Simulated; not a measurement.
## The substitutional impurity Sc_Mg in MgF2 (P4_2/mnm) at charge 0

Aim: the structure, spin and electronic states of Sc_Mg in MgF2 (P4_2/mnm) with charge 0. The model is a cell of 72 host atoms with 1 Mg taken out and 1 Sc put in.

Method: plane-wave PAW DFT, PBEsol; relaxation and single points of a defect supercell.

### 1. Set-up

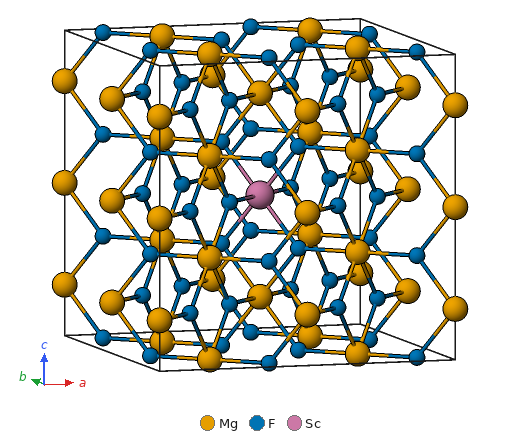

The starting structure, seen slightly off an axis (magnesium orange, fluorine blue, scandium pink). Some periodic images of atoms are drawn too.

The cell holds 72 atoms: 23 Mg, 48 F and 1 Sc. Its edges and angles: a = 9.279 Å, b = 9.279 Å, c = 9.191 Å, α = 90.0°, β = 90.0°, γ = 90.0°. It derives from MgF2 (space group P4_2/mnm). Nearest the centre at fractional (0.500, 0.500, 0.667): Sc68 at 0.00 Å, F15 at 1.99 Å, F71 at 1.99 Å, F28 at 2.00 Å, F54 at 2.00 Å, F34 at 2.00 Å, F48 at 2.00 Å, Mg62 at 3.06 Å.

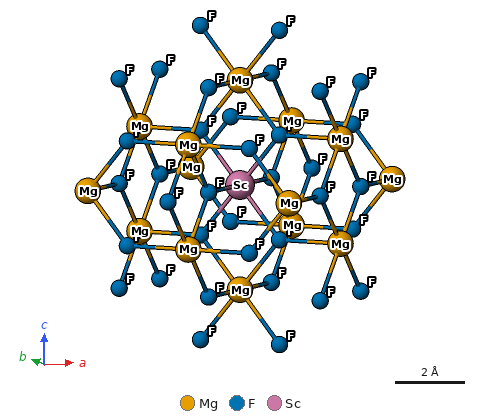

The atoms within 5 Å of the centre.

Known beforehand: the electronic dielectric constant, (2.03, 2.03, 2.06), and the static one, (5.73, 5.73, 4.84), from a response run on this crystal (DFPT, PBEsol) at that run's own cell.

The cell's shortest repeat is 9.2 Å.

Spin is on, and the cell's moment is fixed at 1 μB.

### 2. Relaxation, PBEsol

Each atom starts 0.05 Å or so off its site in a random direction: a symmetric start keeps its symmetry, and would miss off-centre moves and Jahn–Teller distortions. Forces are taken at one point at (¼, ¼, ¼). The electron count is odd, so at least one spin is unpaired; this run locks the moment at 1 μB.

q0_M1.relax/input.yaml

```yaml
crystal:
  lattice:
    - [9.27873723, 0.0, 0.0]
    - [0.0, 9.27873723, 0.0]
    - [0.0, 0.0, 9.19092355]
  atoms:
    - { symbol: Mg, position: [0.25, 0.25, 0.16666667] }
    - { symbol: Mg, position: [0.0, 0.0, 0.0] }
    - { symbol: F, position: [0.34826869, 0.34826869, 0.0] }
    - { symbol: F, position: [0.40173131, 0.09826869, 0.16666667] }
    - { symbol: F, position: [0.15173131, 0.15173131, 0.0] }
    - { symbol: F, position: [0.09826869, 0.40173131, 0.16666667] }
    - { symbol: Mg, position: [0.25, 0.25, 0.5] }
    - { symbol: Mg, position: [0.0, 0.0, 0.33333333] }
    - { symbol: F, position: [0.34826869, 0.34826869, 0.33333333] }
    - { symbol: F, position: [0.40173131, 0.09826869, 0.5] }
    - { symbol: F, position: [0.15173131, 0.15173131, 0.33333333] }
    - { symbol: F, position: [0.09826869, 0.40173131, 0.5] }
    - { symbol: Mg, position: [0.25, 0.25, 0.83333333] }
    - { symbol: Mg, position: [0.0, 0.0, 0.66666667] }
    - { symbol: F, position: [0.34826869, 0.34826869, 0.66666667] }
    - { symbol: F, position: [0.40173131, 0.09826869, 0.83333333] }
    - { symbol: F, position: [0.15173131, 0.15173131, 0.66666667] }
    - { symbol: F, position: [0.09826869, 0.40173131, 0.83333333] }
    - { symbol: Mg, position: [0.25, 0.75, 0.16666667] }
    - { symbol: Mg, position: [0.0, 0.5, 0.0] }
    - { symbol: F, position: [0.34826869, 0.84826869, 0.0] }
    - { symbol: F, position: [0.40173131, 0.59826869, 0.16666667] }
    - { symbol: F, position: [0.15173131, 0.65173131, 0.0] }
    - { symbol: F, position: [0.09826869, 0.90173131, 0.16666667] }
    - { symbol: Mg, position: [0.25, 0.75, 0.5] }
    - { symbol: Mg, position: [0.0, 0.5, 0.33333333] }
    - { symbol: F, position: [0.34826869, 0.84826869, 0.33333333] }
    - { symbol: F, position: [0.40173131, 0.59826869, 0.5] }
    - { symbol: F, position: [0.15173131, 0.65173131, 0.33333333] }
    - { symbol: F, position: [0.09826869, 0.90173131, 0.5] }
    - { symbol: Mg, position: [0.25, 0.75, 0.83333333] }
    - { symbol: Mg, position: [0.0, 0.5, 0.66666667] }
    - { symbol: F, position: [0.34826869, 0.84826869, 0.66666667] }
    - { symbol: F, position: [0.40173131, 0.59826869, 0.83333333] }
    - { symbol: F, position: [0.15173131, 0.65173131, 0.66666667] }
    - { symbol: F, position: [0.09826869, 0.90173131, 0.83333333] }
    - { symbol: Mg, position: [0.75, 0.25, 0.16666667] }
    - { symbol: Mg, position: [0.5, 0.0, 0.0] }
    - { symbol: F, position: [0.84826869, 0.34826869, 0.0] }
    - { symbol: F, position: [0.90173131, 0.09826869, 0.16666667] }
    - { symbol: F, position: [0.65173131, 0.15173131, 0.0] }
    - { symbol: F, position: [0.59826869, 0.40173131, 0.16666667] }
    - { symbol: Mg, position: [0.75, 0.25, 0.5] }
    - { symbol: Mg, position: [0.5, 0.0, 0.33333333] }
    - { symbol: F, position: [0.84826869, 0.34826869, 0.33333333] }
    - { symbol: F, position: [0.90173131, 0.09826869, 0.5] }
    - { symbol: F, position: [0.65173131, 0.15173131, 0.33333333] }
    - { symbol: F, position: [0.59826869, 0.40173131, 0.5] }
    - { symbol: Mg, position: [0.75, 0.25, 0.83333333] }
    - { symbol: Mg, position: [0.5, 0.0, 0.66666667] }
    - { symbol: F, position: [0.84826869, 0.34826869, 0.66666667] }
    - { symbol: F, position: [0.90173131, 0.09826869, 0.83333333] }
    - { symbol: F, position: [0.65173131, 0.15173131, 0.66666667] }
    - { symbol: F, position: [0.59826869, 0.40173131, 0.83333333] }
    - { symbol: Mg, position: [0.75, 0.75, 0.16666667] }
    - { symbol: Mg, position: [0.5, 0.5, 0.0] }
    - { symbol: F, position: [0.84826869, 0.84826869, 0.0] }
    - { symbol: F, position: [0.90173131, 0.59826869, 0.16666667] }
    - { symbol: F, position: [0.65173131, 0.65173131, 0.0] }
    - { symbol: F, position: [0.59826869, 0.90173131, 0.16666667] }
    - { symbol: Mg, position: [0.75, 0.75, 0.5] }
    - { symbol: Mg, position: [0.5, 0.5, 0.33333333] }
    - { symbol: F, position: [0.84826869, 0.84826869, 0.33333333] }
    - { symbol: F, position: [0.90173131, 0.59826869, 0.5] }
    - { symbol: F, position: [0.65173131, 0.65173131, 0.33333333] }
    - { symbol: F, position: [0.59826869, 0.90173131, 0.5] }
    - { symbol: Mg, position: [0.75, 0.75, 0.83333333] }
    - { symbol: Sc, position: [0.5, 0.5, 0.66666667], spin: 1.0 }
    - { symbol: F, position: [0.84826869, 0.84826869, 0.66666667] }
    - { symbol: F, position: [0.90173131, 0.59826869, 0.83333333] }
    - { symbol: F, position: [0.65173131, 0.65173131, 0.66666667] }
    - { symbol: F, position: [0.59826869, 0.90173131, 0.83333333] }
  host:
    repeats: [2, 2, 3]
    atoms:
      - { symbol: Mg, position: [0.5, 0.5, 0.5] }
      - { symbol: Mg, position: [0.0, 0.0, 0.0] }
      - { symbol: F, position: [0.69653738, 0.69653738, 0.0] }
      - { symbol: F, position: [0.80346262, 0.19653738, 0.5] }
      - { symbol: F, position: [0.30346262, 0.30346262, 0.0] }
      - { symbol: F, position: [0.19653738, 0.80346262, 0.5] }
basis:
  ecutwfc: 420
  xc_grid: 2
hamiltonian:
  xc: pbesol
  pseudopotentials: { kind: paw, paw: { folder: soft_1 }, xc_functional: pbe }
kpoints:
  mp_grid: { grid: [1, 1, 1], shift: [0.25, 0.25, 0.25] }
magnetization:
  spin_polarized: true
  initial_magnetization: 1
  spin_locking: { lock_magnetization: hard }
scf:
  occupations: { method: fixed }
  max_iter: 100
output:
  forces: true
  charged_corrections:
    epsilon: [2.03, 2.03, 2.06]
    static_epsilon: [5.73, 5.73, 4.84]
    defect_position: [0.5, 0.5, 0.666667]
relax:
  f_tol: 0.02
  max_steps: 80
  random_displacement: { amplitude: 0.05, seed: 2063 }
checkpoint:
  write: "../q0_M1.relax.run"
  compress: false
  write_wavefunctions: true
  write_every: 100000
```

Started as:

```console
> dft run input.yaml --threads 4 --pin off --max-ram 15073MiB --backend cpu --events-out ev --progress --plain --runs-dir out
```

Numbers of over 12 decimals in the logs are rounded to 6 here.

What it wrote:

```text
[... repeated set-up lines and file paths are left out, and long positions are rounded to six places ...]
Engine: dft, aarch64-unknown-linux-gnu
Pseudopotentials: kind: paw
Pseudopotential: Mg, paw, valence charge 10, recommended cutoff 420 eV (normal), soft_1/Mg.paw
Pseudopotential: F, paw, valence charge 7, recommended cutoff 420 eV (normal), soft_1/F.paw
Pseudopotential: Sc, paw, valence charge 11, recommended cutoff 420 eV (normal), soft_1/Sc.paw
Functional definition: PBEsol
  exchange = pbesol_x
  correlation = pbesol_c
Crystal: 72 atoms, lattice volume = 791.292 Å³
Basis set: ecut = 420 eV, 15483 PW (Γ), exchange–correlation on 128×128×128 points (8 copies of the dense FFT grid, shifted against one another)
Bands: 361, of which v1, the nominal top of the filled ones, is band 289 counted from 1 (288 counted from 0)
Symmetry: 1 space group operations
k-points: 1
Non-local potential: Mg, projectors of the file, l = 0: 3, l = 1: 2, l = 2: 1
Non-local potential: F, projectors of the file, l = 0: 2, l = 1: 2, l = 2: 1
Non-local potential: Sc, projectors of the file, l = 0: 3, l = 1: 2, l = 2: 3, l = 3: 1
PAW form: soft (Blöchl's): semilocal exchange-correlation on the pseudo side does not see the compensation charge
PAW frozen core: Mg, regenerated for the run's functional, and the local potential with it (the file was generated under x = pbe(κ = 0.804, μ = 0.219515), c = pbe(β = 0.066725))
PAW frozen core: F, regenerated for the run's functional, and the local potential with it (the file was generated under x = pbe(κ = 0.804, μ = 0.219515), c = pbe(β = 0.066725))
PAW frozen core: Sc, regenerated for the run's functional, and the local potential with it (the file was generated under x = pbe(κ = 0.804, μ = 0.219515), c = pbe(β = 0.066725))
PAW one-centre angular grid: Mg, 110 points (default); XC on 64 Gauss nodes
PAW one-centre angular grid: F, 110 points (default); XC on 64 Gauss nodes
PAW one-centre angular grid: Sc, 590 points (default); XC on 64 Gauss nodes
Initial density: superposition of atomic densities (chi_scale 0.1, normalization cell, long waves kept (reshape's long-wave potential 0.14 eV rms))
Starting moments: Σ|m| = 1 μB on 1 of 72 sites
Initial wavefunctions: pseudopotential atomic-orbital guess
Functional: x = pbesol(κ = 0.804, μ = 0.123457), c = pbesol(β = 0.046)
SCF iter   1: F=—  HF=-84657.342223 eV  |F-HF|=—  |Δ(HF+E_count)|=         —  Δρ=6.26e-2 (↑6.26e-2 ↓6.17e-2)  dr2=9.50e1  dr2_m=2.33e-1  M=1.000 μB ∫|m|=1.195 μB  β_m=0.30  ethr=3.10e-3  ⟨swp⟩=4.0  Hψ=2130  notcnv=0  defer=140
preconditioner: auto → Resta (q_TF=auto, 2.588 Å⁻¹)  ε∞=3.1  [insulator: Δε(μ)=0.282 eV  Ē_g=17.795 eV  n_scr=250 (ndim 8)  ℏωp=25.9 eV  f_vac=0.003  ε∞_Penn≈3.1]
spin=Collinear: Resta preconditioning applied to the charge; magnetization (m = ρ↑ − ρ↓) channel mixes plain (no charge-response kernel on spin).
SCF iter   2: F=—  HF=-84636.252369 eV  |F-HF|=—  |Δ(HF+E_count)|=    2.11e1  Δρ=3.45e-2 (↑3.45e-2 ↓3.43e-2)  dr2=3.04e1  dr2_m=1.41e-1  M=1.000 μB ∫|m|=1.075 μB  β_m=0.45  ethr=3.10e-3  ⟨swp⟩=3.0  Hψ=1321  notcnv=0  defer=139
SCF iter   3: F=—  HF=-84628.870765 eV  |F-HF|=—  |Δ(HF+E_count)|=    7.38e0  Δρ=1.84e-2 (↑1.84e-2 ↓1.31e-2)  dr2=7.18e0  dr2_m=4.65e-1  M=1.000 μB ∫|m|=1.049 μB  β_m=0.63  ethr=3.10e-3  ⟨swp⟩=3.0  Hψ=1614  notcnv=0  defer=135
SCF iter   4: F=—  HF=-84628.559885 eV  |F-HF|=—  |Δ(HF+E_count)|=   3.11e-1  Δρ=1.42e-2 (↑1.42e-2 ↓5.99e-3)  dr2=4.22e0  dr2_m=2.45e-1  M=1.000 μB ∫|m|=1.103 μB  β_m=0.59  ethr=1.25e-3  ⟨swp⟩=3.0  Hψ=1227  notcnv=0  defer=137
SCF iter   5: F=—  HF=-84627.707887 eV  |F-HF|=—  |Δ(HF+E_count)|=   8.52e-1  Δρ=7.94e-3 (↑7.94e-3 ↓2.36e-3)  dr2=1.10e0  dr2_m=1.08e-1  M=1.000 μB ∫|m|=1.083 μB  β_m=0.76  ethr=7.32e-4  ⟨swp⟩=3.0  Hψ=1314  notcnv=0  defer=139
SCF iter   6: F=—  HF=-84627.630133 eV  |F-HF|=—  |Δ(HF+E_count)|=   7.78e-2  Δρ=6.36e-3 (↑6.36e-3 ↓8.63e-4)  dr2=6.60e-1  dr2_m=7.12e-2  M=1.000 μB ∫|m|=1.037 μB  β_m=0.81  ethr=1.91e-4  ⟨swp⟩=3.0  Hψ=1538  notcnv=0  defer=140
SCF iter   7: F=—  HF=-84627.616696 eV  |F-HF|=—  |Δ(HF+E_count)|=   1.34e-2  Δρ=2.92e-3 (↑2.92e-3 ↓8.38e-4)  dr2=1.60e-1  dr2_m=1.53e-2  M=1.000 μB ∫|m|=1.050 μB  β_m=0.66  ethr=1.14e-4  ⟨swp⟩=3.0  Hψ=955  notcnv=0  defer=141
SCF iter   8: F=—  HF=-84627.613999 eV  |F-HF|=—  |Δ(HF+E_count)|=   2.70e-3  Δρ=2.61e-3 (↑2.61e-3 ↓3.14e-4)  dr2=1.24e-1  dr2_m=1.28e-2  M=1.000 μB ∫|m|=1.050 μB  β_m=0.78  ethr=2.77e-5  ⟨swp⟩=2.0  Hψ=593  notcnv=0  defer=141
SCF iter   9: F=—  HF=-84627.608899 eV  |F-HF|=—  |Δ(HF+E_count)|=   5.10e-3  Δρ=1.60e-3 (↑1.60e-3 ↓1.18e-4)  dr2=4.61e-2  dr2_m=4.81e-3  M=1.000 μB ∫|m|=1.047 μB  β_m=0.66  ethr=2.16e-5  ⟨swp⟩=2.0  Hψ=594  notcnv=0  defer=141
SCF iter  10: F=—  HF=-84627.606363 eV  |F-HF|=—  |Δ(HF+E_count)|=   2.54e-3  Δρ=3.43e-4 (↑3.43e-4 ↓6.11e-5)  dr2=1.90e-3  dr2_m=2.06e-4  M=1.000 μB ∫|m|=1.043 μB  β_m=0.63  ethr=7.99e-6  ⟨swp⟩=2.5  Hψ=596  notcnv=0  defer=141
SCF iter  11: F=—  HF=-84627.608144 eV  |F-HF|=—  |Δ(HF+E_count)|=   1.78e-3  Δρ=1.29e-4 (↑1.29e-4 ↓1.71e-5)  dr2=2.95e-4  dr2_m=2.99e-5  M=1.000 μB ∫|m|=1.043 μB  β_m=0.69  ethr=3.30e-7  ⟨swp⟩=2.0  Hψ=1051  notcnv=0  defer=141
SCF iter  12: F=—  HF=-84627.608132 eV  |F-HF|=—  |Δ(HF+E_count)|=   1.20e-5  Δρ=5.31e-5 (↑5.31e-5 ↓9.39e-6)  dr2=5.08e-5  dr2_m=5.23e-6  M=1.000 μB ∫|m|=1.043 μB  β_m=0.71  ethr=5.11e-8  ⟨swp⟩=1.5  Hψ=657  notcnv=0  defer=141
SCF iter  13: F=—  HF=-84627.608130 eV  |F-HF|=—  |Δ(HF+E_count)|=   2.34e-6  Δρ=1.38e-5 (↑1.38e-5 ↓3.06e-6)  dr2=3.57e-6  dr2_m=3.48e-7  M=1.000 μB ∫|m|=1.043 μB  β_m=0.76  ethr=1.73e-9  ⟨swp⟩=2.0  Hψ=1700  notcnv=0
SCF iter  14: F=-84627.608130 eV  HF=-84627.608130 eV  |F-HF|=2.64e-8  |Δ(HF+E_count)|=   6.37e-8  Δρ=1.61e-6 (↑1.61e-6 ↓6.73e-7)  dr2=5.30e-8  dr2_m=4.42e-9  M=1.000 μB ∫|m|=1.043 μB  ethr=6.18e-10  ⟨swp⟩=2.0  Hψ=1295  notcnv=0
SCF 1 converged in 14 iterations: F = -84627.608130 eV  dr2 = 5.30e-8
  greatest PAW one-centre occupation: 1.000 electrons in one spin orbital (limit 2), on the Mg atom at site 66 (counted from 0), in its partial waves of l = 0
relax step   1: F+E_penalty+E_count = -84627.60812956 eV  Δ(F+E_penalty+E_count) = +0.000e0 eV  max|allowed force component| = 1.372e0 eV/Å  Δτ_max = 0.0000 Å  (14 SCF iters, dr2 threshold 1.00e-5 eV, accepted)
[... the SCF cycles and remarks between the steps are left out from here to the last step ...]
relax step   2: F+E_penalty+E_count = -84628.32532769 eV  Δ(F+E_penalty+E_count) = -7.172e-1 eV  max|allowed force component| = 7.576e-1 eV/Å  Δτ_max = 0.0642 Å  (7 SCF iters, dr2 threshold 1.00e-4 eV, accepted)
relax step   3: F+E_penalty+E_count = -84628.81445490 eV  Δ(F+E_penalty+E_count) = -4.891e-1 eV  max|allowed force component| = 5.385e-2 eV/Å  Δτ_max = 0.0789 Å  (6 SCF iters, dr2 threshold 3.59e-5 eV, accepted)
SCF iter   1: F=—  HF=-84628.816197 eV  |F-HF|=—  |Δ(HF+E_count)|=         —  Δρ=6.00e-4 (↑6.00e-4 ↓5.38e-4)  dr2=4.90e-3  dr2_m=1.88e-4  M=1.000 μB ∫|m|=1.049 μB  β_m=0.30  ethr=9.75e-6  ⟨swp⟩=5.0  Hψ=1287  notcnv=0  defer=141
SCF iter   2: F=—  HF=-84628.815740 eV  |F-HF|=—  |Δ(HF+E_count)|=   4.57e-4  Δρ=3.92e-4 (↑3.92e-4 ↓3.85e-4)  dr2=2.15e-3  dr2_m=2.97e-5  M=1.000 μB ∫|m|=1.049 μB  β_m=0.52  ethr=8.49e-7  ⟨swp⟩=2.0  Hψ=776  notcnv=0  defer=141
SCF iter   3: F=—  HF=-84628.815487 eV  |F-HF|=—  |Δ(HF+E_count)|=   2.53e-4  Δρ=2.76e-4 (↑2.76e-4 ↓1.23e-4)  dr2=1.14e-3  dr2_m=1.10e-4  M=1.000 μB ∫|m|=1.049 μB  β_m=0.46  ethr=3.72e-7  ⟨swp⟩=2.0  Hψ=1125  notcnv=0  defer=138
SCF iter   4: F=—  HF=-84628.815373 eV  |F-HF|=—  |Δ(HF+E_count)|=   1.14e-4  Δρ=3.24e-5 (↑3.24e-5 ↓2.67e-5)  dr2=1.36e-5  dr2_m=6.81e-7  M=1.000 μB ∫|m|=1.049 μB  β_m=0.65  ethr=1.97e-7  ⟨swp⟩=2.0  Hψ=1125  notcnv=0  defer=136
SCF iter   5: F=—  HF=-84628.817234 eV  |F-HF|=—  |Δ(HF+E_count)|=   1.86e-3  Δρ=1.40e-5 (↑1.40e-5 ↓1.01e-5)  dr2=2.67e-6  dr2_m=1.68e-7  M=1.000 μB ∫|m|=1.049 μB  β_m=0.71  ethr=2.36e-9  ⟨swp⟩=2.0  Hψ=1101  notcnv=0  defer=132
SCF iter   6: F=—  HF=-84628.817235 eV  |F-HF|=—  |Δ(HF+E_count)|=   5.00e-7  Δρ=5.53e-6 (↑5.53e-6 ↓3.09e-6)  dr2=3.98e-7  dr2_m=3.57e-8  M=1.000 μB ∫|m|=1.049 μB  β_m=0.77  ethr=4.63e-10  ⟨swp⟩=2.0  Hψ=1121  notcnv=0  defer=132
iter 7 did not close the SCF: its close was put off for a magnetic moment that had not settled (scf_convergence_deferred on its scf_iter line)
SCF iter   7: F=-84628.817235 eV  HF=-84628.817235 eV  |F-HF|=5.21e-9  |Δ(HF+E_count)|=   6.01e-8  Δρ=2.08e-6 (↑2.08e-6 ↓1.23e-6)  dr2=5.91e-8  dr2_m=4.62e-9  M=1.000 μB ∫|m|=1.049 μB  β_m=0.88  ethr=1.73e-11  ⟨swp⟩=4.0  Hψ=2126  notcnv=0
SCF iter   8: F=-84628.817235 eV  HF=-84628.817235 eV  |F-HF|=3.87e-9  |Δ(HF+E_count)|=   1.81e-8  Δρ=6.13e-7 (↑6.13e-7 ↓6.02e-7)  dr2=7.01e-9  dr2_m=2.00e-11  M=1.000 μB ∫|m|=1.049 μB  ethr=1.02e-11  ⟨swp⟩=2.0  Hψ=2130  notcnv=0
SCF 4 converged in 8 iterations: F = -84628.817235 eV  dr2 = 7.01e-9
relax step   4: F+E_penalty+E_count = -84628.81723506 eV  Δ(F+E_penalty+E_count) = -2.780e-3 eV  max|allowed force component| = 4.448e-3 eV/Å  Δτ_max = 0.0102 Å  (8 SCF iters, accepted)
NSCF: frozen V_eff on 1 k-points
the band table was solved once a step of the walk had ended and its energy, with any forces and stress, was formed, with the checks that follow a solve (2990 applications of the Hamiltonian). They found nothing against the state; [...]
SCF converged after 8 iterations
Stability checked in part: among states of this total moment the steps that led to this state did not find it unstable. No probe was made; neither looks for a lower state of another moment (fixed_total_moment; see scf.lower_state_search)
Magnetization: 1.0000 μB (289.0000 up, 288.0000 down)
Absolute magnetization: 1.0455 μB (∫|ρ↑−ρ↓|, with the PAW one-centre terms)
Spin contamination: 0.0009 ħ² per cell (⟨S²⟩ above its minimum at these occupations)
Per-site moments (μB) at R_I (Å): [(0.000366184, 0.820513), (0.000363262, 0.816039), (0.000412846, 0.822422), [... 69 left out ...]
Free energy (F): -84628.817235 eV
Harris-Foulkes:  -84628.817235 eV  (|F-HF|=3.87e-9)
Internal energy: -84628.817235 eV  (E = F + TS)
E sigma→0 (E₀):  -84628.817235 eV
Fermi energy:    9.505156 (↑ 9.505156, ↓ 2.242127) eV
--- Per-component energies (eV) ---
  E_band       = -9667.983797
  E_kinetic    = 11391.189667
  E_local      = -65463.352668  (includes V_loc(G=0)·N_el)
  E_nonlocal   = 8838.579843
  E_hartree    = 22922.018755
  E_xc         = -4367.913314
  E_vxc        = -5637.024611  (∫ρ·V_xc dr)
  E_paw        = -17152.047131  (= ΣΔE_a)
  E_vpaw       = -4641.448144  (= ΣTr[D̂ρ^β])
  E_aug_tail   = 0.030006  (compensation charges beyond the density's cutoff)
  E_ewald      = -40800.842499
  E_core_change = 3.520106  (= ΣΔE_core)
  E_smearing   = -0.000000  (= −TS)
  E_closure    = 0.000000  (closes the sum)
  Σ components = -84628.817235   (vs F -84628.817235, Δ=0.00e0)
--- Forces (eV/Å), atoms counted from 1 ---
  atom   1  Mg     0.00164392     0.00111603    -0.00001571
  atom   2  Mg    -0.00118112    -0.00281016     0.00128257
  [... 12 atoms left out ...]
  atom  15  F     -0.00344549    -0.00232980    -0.00193562
  [... 12 atoms left out ...]
  atom  28  F     -0.00350943     0.00053471     0.00183959
  [... 5 atoms left out ...]
  atom  34  F     -0.00223301     0.00211205    -0.00337417
  atom  35  F     -0.00068952     0.00097434    -0.00034883
  [... 12 atoms left out ...]
  atom  48  F      0.00252501    -0.00336505     0.00388206
  [... 5 atoms left out ...]
  atom  54  F      0.00295788    -0.00074109    -0.00327718
  [... 1 atom left out ...]
  atom  56  Mg     0.00041915     0.00009958    -0.00444815
  [... 5 atoms left out ...]
  atom  62  Mg     0.00125141     0.00114504     0.00356236
  [... 5 atoms left out ...]
  atom  68  Sc    -0.00022271     0.00022606     0.00088579
  [... 2 atoms left out ...]
  atom  71  F      0.00333866     0.00235753     0.00063835
  [... 1 atom left out ...]
  max |Σ_I F_I| component: 3.28e-5 eV/Å
--- Band table (eV) ---
  k-point 0 ↑: bands = ["-68.1496", "-68.1486", "-68.1481", "-68.1476", [... 353 left out ...] "17.8489", "17.8578", "17.8968", "17.9203"]
  k-point 0 ↓: bands = ["-68.1492", "-68.1481", "-68.1476", "-68.1471", [... 353 left out ...] "17.8679", "17.8701", "17.9091", "17.9429"]
--- Relaxed structure (4 steps of the walk, 4 accepted, 0 SCFs on fresh bases) ---
  F+E_penalty+E_count = -84628.81723506 eV   max|allowed force component| = 4.448e-3 eV/Å
  atoms:
    - { symbol: Mg, position: [0.249905, 0.249722, 0.166712] }
    - { symbol: Mg, position: [4.90954381443393e-5, -0.000102, 0.000482] }
    [... 12 atoms left out ...]
    - { symbol: F, position: [0.343410, 0.343150, 0.666763] }
    [... 12 atoms left out ...]
    - { symbol: F, position: [0.400137, 0.600065, 0.484288] }
    [... 5 atoms left out ...]
    - { symbol: F, position: [0.399985, 0.599868, 0.849165] }
    - { symbol: F, position: [0.152598, 0.651023, 0.666673] }
    [... 12 atoms left out ...]
    - { symbol: F, position: [0.600094, 0.399900, 0.484217] }
    [... 5 atoms left out ...]
    - { symbol: F, position: [0.599954, 0.399690, 0.849178] }
    [... 1 atom left out ...]
    - { symbol: Mg, position: [0.500037, 0.499860, 0.006696] }
    [... 5 atoms left out ...]
    - { symbol: Mg, position: [0.500004, 0.499913, 0.326726] }
    [... 5 atoms left out ...]
    - { symbol: Sc, position: [0.500056, 0.499854, 0.666711] }
    [... 2 atoms left out ...]
    - { symbol: F, position: [0.656697, 0.656552, 0.666655] }
    [... 1 atom left out ...]
```

It took 2.3 min on 4 threads of Arm Neoverse V1, shared host; peak memory 3.2 GiB.

(Part 1 of 2 ends here.)

[Logs are printed without paths, hosts, clocks, repeated set-up lines and the standing remarks that a program may print on its own settings, such as how far it seeks lower states.]

[Hosts, paths, dates, database ids (printed as entryN), source tags and the programs' standing remarks are cut or masked in the printed files.]

[A defect's name tells the site on which it was built; relaxed atoms can leave that site.]

[For some hosts the program warned that the k-mesh of the response run may be too coarse for force constants and the static dielectric constant; such warnings are not shown here.]
